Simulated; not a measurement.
In doubt: masses and optical values from hybrid runs of this build are listed as unsure, which bears on the screening that GW takes from such a start.

Two G0W0 runs on PbI2 (P6_3mc).

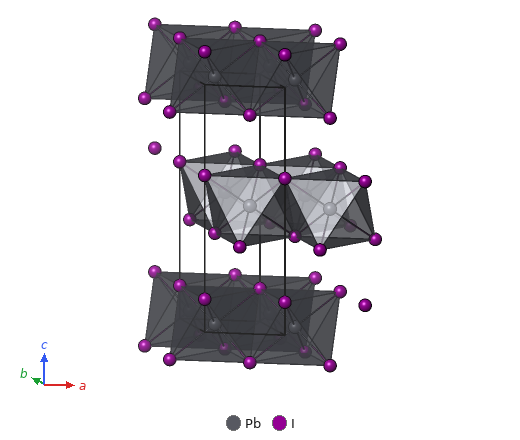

The structure (lead dark grey, iodine purple). Bonds to atoms that aren't drawn are left out. 2×2×1 cells are drawn. Some periodic images of atoms are drawn too.

```cif
data_structure
_symmetry_space_group_name_H-M 'P 1'
_symmetry_Int_Tables_number 1
_cell_length_a 4.5570
_cell_length_b 4.5570
_cell_length_c 13.9580
_cell_angle_alpha 90.000
_cell_angle_beta 90.000
_cell_angle_gamma 120.000
_cell_volume 251.02
loop_
_atom_site_label
_atom_site_type_symbol
_atom_site_fract_x
_atom_site_fract_y
_atom_site_fract_z
_atom_site_occupancy
Pb1 Pb 0.33333 0.66667 0.00000 1
Pb2 Pb 0.66667 0.33333 0.50000 1
I3 I 0.33333 0.66667 0.36700 1
I4 I 0.66667 0.33333 0.86700 1
I5 I 0.00000 0.00000 0.63300 1
I6 I 0.00000 0.00000 0.13300 1
```

The cell and positions come from the Crystallography Open Database and are kept as given unless a step says otherwise. This is not the form that PbI2 usually takes at ambient conditions. Spin-orbit coupling is left out unless a run names it. PAW set soft_2, made with PBE.

The first (start HSE06, 6×6×2 mesh, 1263 empty bands, screening to 170 eV; 1 × NVIDIA H100 80GB HBM3 (shared by 3 runs) with 3 threads of AMD EPYC 7R13 (Zen 3), shared host) gave, on its mesh: starting gap 2.91 eV, G0W0 gap 3.53 eV, RPA ε∞ (mean) 4.71, 7.6 min.

Q: The second changes start from HSE06 to PBE0. What does it give?

It gave: starting gap 3.55 eV, G0W0 gap 3.73 eV, RPA ε∞ (mean) 4.32, 5.6 min. The G0W0 gap moves by +0.19 eV, +0.64 eV from the start and −0.44 eV from the correction. Σc changes by −0.09 eV at the valence top and +0.09 eV at the conduction bottom, and Σx − Vxc between them by −0.62 eV.

Limits: not at the basis limit; no spin-orbit coupling.

[Paths, hosts, dates, memory and timing lines, banners, echoed tables and standing remarks are left out of the program output.]

[Logs are printed without paths, hosts, clocks, repeated set-up lines and the standing remarks that a program may print on its own settings, such as how far it seeks lower states.]

[Runs of the session that timed out or met a known fault of the program may be left out.]

[Cells called generated may have been cut or substituted from an entry of the Crystallography Open Database or the Materials Project.]

[Hosts, paths, dates, database ids (printed as entryN), source tags and the programs' standing remarks are cut or masked in the printed files.]
